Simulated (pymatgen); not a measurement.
# What a change of the lattice constants does to the lines of GaFe₃

GaFe₃ (space group Cmmm, No. 65), with a = 3.073 Å, b = 4.111 Å and c = 7.895 Å (computed by DFT). Kinematic patterns for Cu Kα₁ radiation (1.5406 Å), computed for this cell and for copies with all axes scaled by −1.0 % and +0.5 %.

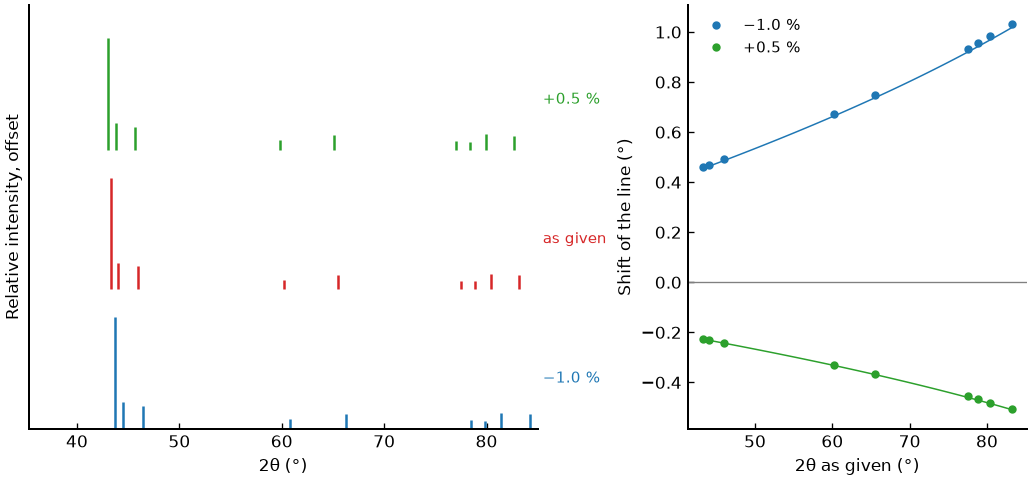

When every axis shrinks by 1.0 %, (112) at 43.29° moves by 0.46° and (116) at 83.18° by 1.03°. Differentiating Bragg's law gives Δ(2θ) = −2 tan θ · Δd/d (the curves on the right), so the same strain shifts lines at high angles most. That's why lattice constants are best taken from them. The run says nothing on whether this crystal structure is the stable one.

What the underlying runs cost (pymatgen, X-ray powder pattern, GaFe3): 3 runs, 1.1 to 1.2 s each, on 1 thread of Arm Neoverse V2, shared host.
